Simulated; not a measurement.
## Pa (I4/mmm, 1 atom in the cell): phonon inputs changed

Which inputs matter for the phonons of Pa (I4/mmm, 1 atom in the cell), and which break the run?

Main program and level: unnamed code; DFT PBEsol, scalar-relativistic, plane waves, PAW.

## 1. Starting point

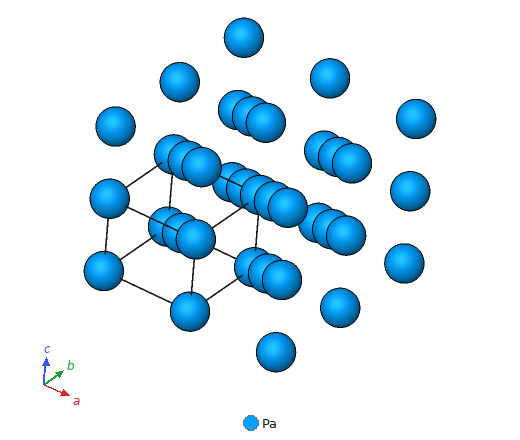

The cell as given, from a free direction (protactinium blue). 2×2×2 cells are drawn. This picture shows the conventional cell, with its axes. Some periodic images of atoms are drawn too.

As a file:

```cif
data_structure
_symmetry_space_group_name_H-M 'P 1'
_symmetry_Int_Tables_number 1
_cell_length_a 3.2182
_cell_length_b 3.2182
_cell_length_c 3.2182
_cell_angle_alpha 104.286
_cell_angle_beta 104.286
_cell_angle_gamma 120.430
_cell_volume 24.94
loop_
_atom_site_label
_atom_site_type_symbol
_atom_site_fract_x
_atom_site_fract_y
_atom_site_fract_z
_atom_site_occupancy
Pa1 Pa 0.00000 0.00000 0.00000 1
```

## 2. Response at finite wavevector

The volume is held at that of the database entry; atoms and shape were relaxed in runs that are not shown. Stability and thermal properties need the whole zone. Linear response on a 4×4×4 q mesh gives force constants as far as a supercell of that size would.

Contents of input.yaml:

```yaml
crystal:
  lattice:
    - [-1.9749709367, 1.9749709367, 1.5986182315]
    - [1.9749709367, -1.9749709367, 1.5986182315]
    - [1.9749709367, 1.9749709367, -1.5986182315]
  atoms:
    - { symbol: Pa, position: [0.0, 0.0, 0.0] }
kpoints:
  mp_grid: { grid: [16, 16, 16] }
hamiltonian:
  xc: pbesol
scf:
  occupations: { method: methfessel_paxton, width: 0.2 }
output:
  eigenvalues: true
phonons:
  method: dfpt
  qmesh: [4, 4, 4]
  temperatures: { t_max: 400, t_step: 50 }
  qpath:
    path:
      - [[0.0, 0.0, 0.0], [0.0, 0.0, 0.5], [-0.5, 0.5, 0.5], [0.0, 0.0, 0.0], [0.41379782, 0.41379782, -0.41379782]]
      - [[-0.41379782, 0.58620218, 0.41379782], [-0.5, 0.5, 0.5]]
      - [[0.0, 0.0, 0.5], [0.25, 0.25, 0.25], [0.0, 0.5, 0.0], [0.0, 0.0, 0.0]]
    npoints: 10
```

Launch:

```
$ dft run input.yaml --threads 8 --pin off --max-ram 14336MiB --backend cpu --events-out ev --progress --plain --runs-dir out
```

Numbers of over 12 decimals in the logs are rounded to 6 here.

Log:

```text
band count auto-derived: 16 (N_el = 13.0; filled up to band 7; 11 by the electrons, moments and atoms)
Engine: dft, x86_64-unknown-linux-gnu
Pseudopotentials: kind: paw
Pseudopotential: Pa, paw, valence charge 13, recommended cutoff 420 eV (normal), Pa.paw
Functional definition: PBEsol
  exchange = pbesol_x
  correlation = pbesol_c
Crystal: 1 atoms, lattice volume = 24.942 Å³
Basis set: ecut = 420 eV, 513 PW (Γ), exchange–correlation on 48×48×48 points (8 copies of the dense FFT grid, shifted against one another)
Bands: 16, of which v1, the nominal top of the filled ones, is band 7 counted from 1 (6 counted from 0)
Symmetry: 16 space group operations
k-points: 349 of 4096
Non-local potential: Pa, projectors of the file, l = 0: 3, l = 1: 2, l = 2: 2, l = 3: 3
PAW form: soft (Blöchl's): semilocal exchange-correlation on the pseudo side does not see the compensation charge
PAW frozen core: Pa, regenerated for the run's functional, and the local potential with it (the file was generated under x = pbe(κ = 0.804, μ = 0.219515), c = pbe(β = 0.066725))
PAW one-centre angular grid: Pa, 590 points (default); XC on 64 Gauss nodes
Initial density: superposition of atomic densities (neutral atoms: chi_scale 0, normalization atom), corrected by the library's trained network
Initial wavefunctions: pseudopotential atomic-orbital guess
Functional: x = pbesol(κ = 0.804, μ = 0.123457), c = pbesol(β = 0.046)
SCF iter   1: F=—  HF=-13466.855722 eV  |F-HF|=—  |Δ(HF+E_count)|=         —  Δρ=1.13e-2  dr2=1.21e-2  ethr=1.77e-3  ⟨swp⟩=5.3  Hψ=29694  notcnv=0
preconditioner: auto → none  [metal: Δε(μ)=0.013 eV  Ē_g=13.465 eV  σ=0.200 eV  W_gap=0.06  n_scr=4 (ndim 8)  ℏωp=24.7 eV  f_vac=0.000  D(μ)=2.50/eV (n_scr^D=34)  sad-step TF]
SCF iter   2: F=—  HF=-13466.857177 eV  |F-HF|=—  |Δ(HF+E_count)|=   1.45e-3  S|Δr|=    0.00e0  Δρ=6.78e-3  dr2=5.32e-3  ethr=9.32e-5  ⟨swp⟩=1.0  Hψ=8378  notcnv=0
SCF iter   3: F=—  HF=-13466.857417 eV  |F-HF|=—  |Δ(HF+E_count)|=   2.40e-4  S|Δr|=    0.00e0  Δρ=5.20e-4  dr2=8.15e-5  ethr=4.09e-5  ⟨swp⟩=1.7  Hψ=5755  notcnv=0
SCF iter   4: F=—  HF=-13466.857385 eV  |F-HF|=—  |Δ(HF+E_count)|=   3.15e-5  S|Δr|=    0.00e0  Δρ=2.23e-4  dr2=1.20e-5  ethr=6.27e-7  ⟨swp⟩=2.5  Hψ=7202  notcnv=0
SCF iter   5: F=—  HF=-13466.857381 eV  |F-HF|=—  |Δ(HF+E_count)|=   4.80e-6  S|Δr|=    0.00e0  Δρ=2.56e-5  dr2=1.50e-7  ethr=9.26e-8  ⟨swp⟩=2.3  Hψ=7099  notcnv=0
SCF iter   6: F=—  HF=-13466.857382 eV  |F-HF|=—  |Δ(HF+E_count)|=   1.26e-6  S|Δr|=    0.00e0  Δρ=3.90e-6  dr2=1.88e-9  ethr=1.15e-9  ⟨swp⟩=2.4  Hψ=7471  notcnv=0
SCF iter   7: F=—  HF=-13466.857382 eV  |F-HF|=—  |Δ(HF+E_count)|=   1.27e-9  S|Δr|=    0.00e0  Δρ=9.47e-7  dr2=1.63e-10  ethr=1.44e-11  ⟨swp⟩=2.5  Hψ=7325  notcnv=0
SCF iter   8: F=-13466.857382 eV  HF=-13466.857382 eV  |F-HF|=9.09e-12  |Δ(HF+E_count)|=  7.28e-12  S|Δr|=    0.00e0  Δρ=1.43e-7  dr2=1.78e-12  ethr=1.00e-12  ⟨swp⟩=7.3  Hψ=25882  notcnv=0
SCF 1 converged in 8 iterations: F = -13466.857382 eV  dr2 = 1.78e-12
  greatest PAW one-centre occupation: 0.985 electrons in one spin orbital (limit 2), on the Pa atom at site 0 (counted from 0), in its partial waves of l = 0
NSCF: frozen V_eff on 349 k-points
NSCF: frozen V_eff on 621 k-points
DFPT response loops at q = (0, 0, 0) (fractional): preconditioner auto → Kerker (q_TF=auto, 2.448 Å⁻¹) (partly filled bands, converged f_vac=0.000); β = 1.00, the filter's whole step (`scf.mixing.beta` (0.50) is not read by the response loops under this deck's `scf.mixing.preconditioner`; to damp them name `kerker` or `kerker_dos`, under which they read `scf.mixing.beta`, and type it under 1.00, their step now; both keys bind the ground state too); Broyden in place of MSR1
NSCF: frozen V_eff on 4352 k-points
DFPT response loops at q = (0, 0, 0.25) (fractional): mixed as the last ones told, above
NSCF: frozen V_eff on 2196 k-points
DFPT response loops at q = (0, 0, -0.5) (fractional): mixed as the last ones told, above
NSCF: frozen V_eff on 4352 k-points
DFPT response loops at q = (0, 0.25, 0) (fractional): mixed as the last ones told, above
NSCF: frozen V_eff on 8192 k-points
DFPT response loops at q = (0, 0.25, 0.25) (fractional): mixed as the last ones told, above
NSCF: frozen V_eff on 2196 k-points
DFPT response loops at q = (0, -0.5, 0) (fractional): mixed as the last ones told, above
NSCF: frozen V_eff on 8192 k-points
DFPT response loops at q = (0, -0.5, 0.25) (fractional): mixed as the last ones told, above
NSCF: frozen V_eff on 2096 k-points
DFPT response loops at q = (0.25, 0.25, 0.25) (fractional): mixed as the last ones told, above
NSCF: frozen V_eff on 2320 k-points
DFPT response loops at q = (0.25, 0.25, -0.25) (fractional): mixed as the last ones told, above
NSCF: frozen V_eff on 4352 k-points
DFPT response loops at q = (0.25, -0.5, -0.5) (fractional): mixed as the last ones told, above
NSCF: frozen V_eff on 2320 k-points
DFPT response loops at q = (0.25, -0.25, 0.25) (fractional): mixed as the last ones told, above
NSCF: frozen V_eff on 4352 k-points
DFPT response loops at q = (0.25, -0.25, -0.5) (fractional): mixed as the last ones told, above
NSCF: frozen V_eff on 1242 k-points
DFPT response loops at q = (-0.5, -0.5, -0.5) (fractional): mixed as the last ones told, above
SCF converged after 8 iterations
Stability not checked: this state was not tested for a lower state beside it, because cold or Methfessel-Paxton smearing, or corrected tetrahedra, fill the levels in a way that the test cannot read (fill_not_monotonic; see scf.lower_state_search)
Free energy (F): -13466.857382 eV
Harris-Foulkes:  -13466.857382 eV  (|F-HF|=9.09e-12)
Internal energy: -13466.857013 eV  (E = F + TS)
E sigma→0 (E₀):  -13466.857290 eV
Entropy (-TS):   -0.000368 eV (-0.368 meV/atom)
Fermi energy:    19.924579 eV
--- Per-component energies (eV) ---
  E_band       = 60.306300
  E_kinetic    = 251.418958
  E_local      = -287.286811  (includes V_loc(G=0)·N_el)
  E_nonlocal   = 191.706136
  E_hartree    = 93.515271
  E_xc         = -235.226657
  E_vxc        = -180.535110  (∫ρ·V_xc dr)
  E_paw        = -12280.553538  (= ΣΔE_a)
  E_vpaw       = -102.027437  (= ΣTr[D̂ρ^β])
  E_aug_tail   = 0.000004  (compensation charges beyond the density's cutoff)
  E_ewald      = -1200.588139
  E_core_change = 0.157762  (= ΣΔE_core)
  E_smearing   = -0.000368  (= −TS)
  E_closure    = -0.000000  (closes the sum)
  Σ components = -13466.857382   (vs F -13466.857382, Δ=0.00e0)
--- Band table (eV; the first three rows and the last of 349) ---
  k-point 0: bands = [... 3 lower, 3.8972, 15.2879, 19.5690, 19.5690, 19.6474, 20.5848, 21.7434, 21.7434, ... 5 higher]
  k-point 1: bands = [... 3 lower, 3.8649, 15.5148, 19.3727, 19.5625, 19.9033, 20.5999, 21.7335, 21.7397, ... 5 higher]
  k-point 2: bands = [... 3 lower, 3.7738, 16.0739, 19.2575, 19.5445, 20.2220, 20.6451, 21.7356, 21.7649, ... 5 higher]
  k-point 348: bands = [... 3 lower, 2.2703, 15.9067, 16.6576, 20.4627, 21.0357, 21.0357, 21.3562, 22.1469, ... 5 higher]
--- Phonons (Γ-DFPT): 2 representative perturbations + reference (Σ response iterations 4) ---
  ASR residual: 5.588e-5 → 0.000e0 eV/Å²; symmetrization residual: 2.693e-13 eV/Å²
  ASR residual per site (eV/Å²): 5.59e-5
  Γ frequencies (cm⁻¹): 0.00 0.00 0.00
--- Phonons (arbitrary-q DFPT): 13 irreducible q on the 4×4×4 mesh ---
  q = [0.0000, 0.0000, 0.0000] (star 1, of the zone-centre solve; hermiticity 2.73e-9, symmetrization 3.69e-9): -0.00 -0.00 0.00
  q = [0.0000, 0.0000, 0.2500] (star 4, 2 solved perturbations in 3336 linear systems a pass and spin channel, the states on 2176 of 4096 k-point pairs; hermiticity 5.75e-14, symmetrization 3.42e-13): 15.87 51.54 74.99
  q = [0.0000, 0.0000, -0.5000] (star 2, 2 solved perturbations in 1719 linear systems a pass and spin channel, the states on 1098 of 4096 k-point pairs; hermiticity 5.66e-14, symmetrization 9.89e-14): 5.66 67.61 92.87
  q = [0.0000, 0.2500, 0.0000] (star 8, 3 solved perturbations on 2176 of 4096 k-point pairs; hermiticity 7.76e-7, symmetrization 1.49e-13): 52.36 59.02 90.68
  q = [0.0000, 0.2500, 0.2500] (star 16, 3 solved perturbations on 4096 of 4096 k-point pairs: no pair is spared here; hermiticity 1.73e-6, symmetrization 1.85e-16): 57.39 85.96 100.02
  q = [0.0000, -0.5000, 0.0000] (star 4, 3 solved perturbations on 1098 of 4096 k-point pairs; hermiticity 4.28e-7, symmetrization 4.25e-14): 60.10 66.47 119.22
  q = [0.0000, -0.5000, 0.2500] (star 8, 2 solved perturbations in 6272 linear systems a pass and spin channel, the states on 4096 of 4096 k-point pairs; hermiticity 5.76e-8, symmetrization 4.79e-14): 67.91 87.94 113.73
  q = [0.2500, 0.2500, 0.2500] (star 2, 2 solved perturbations in 1637 linear systems a pass and spin channel, the states on 1048 of 4096 k-point pairs; hermiticity 1.61e-14, symmetrization 5.83e-14): 83.41 83.41 117.42
  q = [0.2500, 0.2500, -0.2500] (star 2, 2 solved perturbations in 1808 linear systems a pass and spin channel, the states on 1160 of 4096 k-point pairs; hermiticity 1.88e-14, symmetrization 1.05e-13): 87.23 87.23 109.02
  q = [0.2500, -0.5000, -0.5000] (star 8, 3 solved perturbations on 2176 of 4096 k-point pairs; hermiticity 1.06e-7, symmetrization 1.94e-14): 82.80 88.72 108.21
  q = [0.2500, -0.2500, 0.2500] (star 4, 3 solved perturbations on 1160 of 4096 k-point pairs; hermiticity 5.05e-14, symmetrization 7.26e-14): 58.47 72.43 85.14
  q = [0.2500, -0.2500, -0.5000] (star 4, 2 solved perturbations in 3336 linear systems a pass and spin channel, the states on 2176 of 4096 k-point pairs; hermiticity 3.13e-14, symmetrization 4.43e-14): 71.56 80.01 80.61
  q = [-0.5000, -0.5000, -0.5000] (star 1, 2 solved perturbations in 970 linear systems a pass and spin channel, the states on 621 of 4096 k-point pairs; hermiticity 1.79e-14, symmetrization 7.93e-14): 81.90 85.07 85.07
  sum rule: each row above includes the acoustic sum rule's correction from the zone centre's row sums; it moved no ω² by more than (0.26 cm⁻¹)²
  mesh force constants: q→R imaginary residual 0.00e0; ASR residual 5.588e-5 → 0.000e0 eV/Å²; symmetrization residual 2.665e-15 eV/Å²
  interpolated dispersion: 83 rows × 3 modes
  density of states and harmonic sums: on the 28×28×24 q-mesh, interpolated from the force constants of a 4×4×4 supercell (no non-analytic term)
  largest difference from the sums on the solved wave vectors: F 1.49e-3 eV, S 7.75e-6 and C_V 4.03e-6 eV/K
  zero-point energy: 0.014622 eV/cell   skipped modes (ω ≤ 0): 3   left out of the sums: 5.31e-5 of the cell's modes: C_V's classical limit lies that fraction below 3 k_B per atom; for a crystal, a wire or a layer, F and S can be off by more, and a phonons.interpolated_qmesh denser along its periods is the remedy for the sampling
```

Elapsed: 2.5 min, on 8 threads of AMD EPYC 7B13 (Zen 3), shared host; peak memory 4.1 GiB; 18 min of CPU time.

Numbers from this step:

| Item | Value |
| --- | --- |
| volume per atom | 24.94 Å³ |
| gap on the k-mesh | 0 eV |
| sum-rule residual before enforcement | 5.59e-5 eV/Å² |
| lowest frequency on the path | 0 cm⁻¹ |
| highest frequency on the path or at a solved wavevector | 119.2 cm⁻¹ |
| mean frequency | 78.6 cm⁻¹ |
| Debye temperature (second moment) | 151 K |
| logarithmic mean frequency | 74.9 cm⁻¹ |
| lowest mode on the q mesh (acoustic modes at Γ apart) | 5.66 cm⁻¹ |
| zero-point energy per atom | 14.62 meV |
| heat capacity at 300 K | 24.63 J/(mol atoms K) |
| vibrational entropy at 300 K | 50.62 J/(mol atoms K) |

Frequencies (cm⁻¹) solved at each irreducible wavevector; negative means imaginary. Frequencies by wavevector, by row:

```csv
q in reciprocal lattice units,star,mode 1,mode 2,mode 3
0 0 0,1,0,0,0
0 0 0.25,4,15.9,51.5,75
0 0 -0.5,2,5.7,67.6,92.9
0 0.25 0,8,52.4,59,90.7
0 0.25 0.25,16,57.4,86,100
0 -0.5 0,4,60.1,66.5,119.2
0 -0.5 0.25,8,67.9,87.9,113.7
0.25 0.25 0.25,2,83.4,83.4,117.4
0.25 0.25 -0.25,2,87.2,87.2,109
0.25 -0.5 -0.5,8,82.8,88.7,108.2
0.25 -0.25 0.25,4,58.5,72.4,85.1
0.25 -0.25 -0.5,4,71.6,80,80.6
-0.5 -0.5 -0.5,1,81.9,85.1,85.1
```

Symmetry leaves 13 wavevectors to solve. The lowest mode among them, the acoustic zeros apart, lies at q = (0, 0, -0.5) and is real, 5.7 cm⁻¹.

## 3. Test: a key typed from memory

The change under test: a key typed from memory. Against the base run the input also has no q mesh and a cap on SCF iterations.

input.yaml, the sections that differ from step 2:

```yaml
scf:
  occupations: { method: methfessel_paxton, width: 0.2 }
  max_iter: 90
phonons:
  method: dfpt
  eigenvector: [2, 2, 2]
# crystal, kpoints, hamiltonian, output: as in step 2
```

Log:

```text
Error: YAML parse error: error: line 19 column 3: unknown field `eigenvector`, expected one of method, supercell, amplitude, qpath, qmesh, interpolated_qmesh, qpoints, eigenvectors, temperatures, dr2_threshold, exx_dynamical_matrix_threshold, symmetry_images, mixed_precision, dielectric, raman, dynamical_quadrupoles, non_analytic_term, field_mesh, carrier_screening, isolated, response_accuracy, lo_to_directions, rigi [...]
  --> <input>:19:3
   |
17 | phonons:
18 |   method: dfpt
19 |   eigenvector: [2, 2, 2]
   |   ^ unknown field `eigenvector`, expected one of method, supercell, amplitude, qpath, qmesh, interpolated_qmesh, qpoints, eigenvectors, temperatures, dr2_threshold, exx_dynamical_matrix_threshold, symmetry_images, mixed_precision, dielectric, raman, dynamical_quadrupoles, non_analytic_term, field_mesh, carrier_screening, isolated, response_accuracy, lo_to_directions, rigid_motions, displaced_sites, displacement_patterns, masses, electron_phonon_deformation_potentials, third_order, lattice_thermal_conductivity, electrical_resistivity, superconductivity, electron_phonon_force_constants, electron_occupations, carrier_mobility, self_consistent, thermal_expansion, commensurate_couplings
```

Run time: 0.03 s. Hardware: 8 threads; peak memory 0.03 GiB.

The input was rejected at the start.

The program's message: “Error: YAML parse error: error: line 19 column 3: unknown field `eigenvector`, expected one of method, supercell, amplitude, qpath, qmesh, interpolated_qmesh, qpoints, eigenvectors, temperatures, dr2_ …”

A key was misspelt on purpose.

[end of part 1 of 2]

[Logs are printed without paths, hosts, clocks, repeated set-up lines and the standing remarks that a program may print on its own settings, such as how far it seeks lower states.]

[Hosts, paths, dates, database ids (printed as entryN), source tags and the programs' standing remarks are cut or masked in the printed files.]
